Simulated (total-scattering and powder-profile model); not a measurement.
# Peak widths in the powder pattern of BaTiO₃: size and strain

BaTiO₃ in the tetragonal space group P4mm; a = 4.000 Å and c = 4.018 Å. The lines were simulated for X-rays of 0.4138 Å with everything equal but the crystallites: large ones, ones of 20 nm and 5 nm, and ones with a microstrain of 0.4 %. The left panel shows the shape that the simulation gives one line, without its neighbours; the right one shows the widths of all lines.

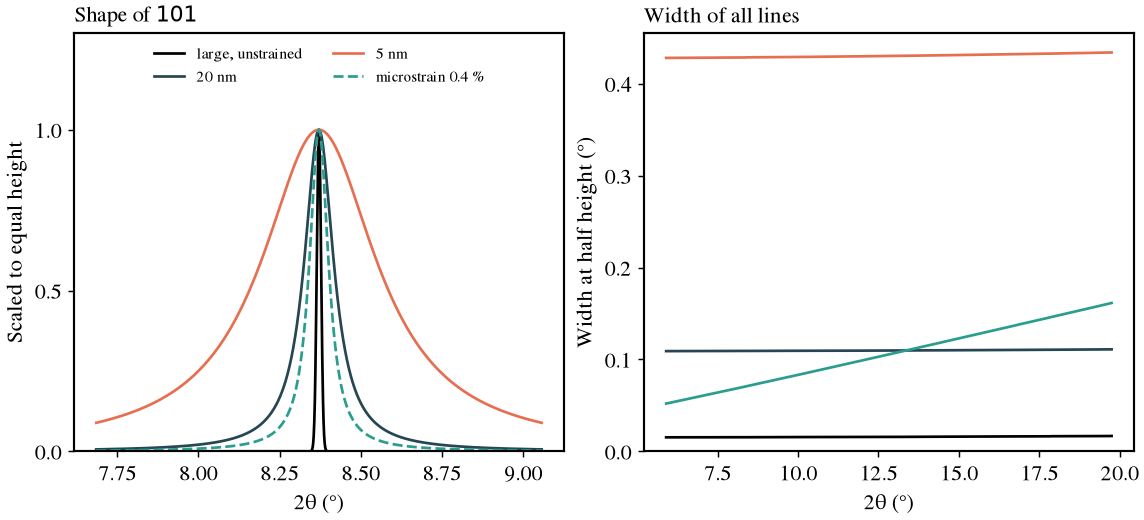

(101) at 8.4° is 0.015° wide for large, unstrained crystallites, which is the instrument's share, and 0.429° for crystallites of 5 nm. Scherrer's formula D = 0.9λ/(β cos θ), with the difference of 0.413° as β, gives 5.2 nm, close to the 5 nm put in. Microstrain, a spread of the lattice constants, broadens lines by 4ε tan θ and so acts most at high angles (0.052° to 0.162° wide over this range at 0.4 %), while the size broadens them by 1/cos θ, nearly evenly at low angles. That difference tells the two apart.
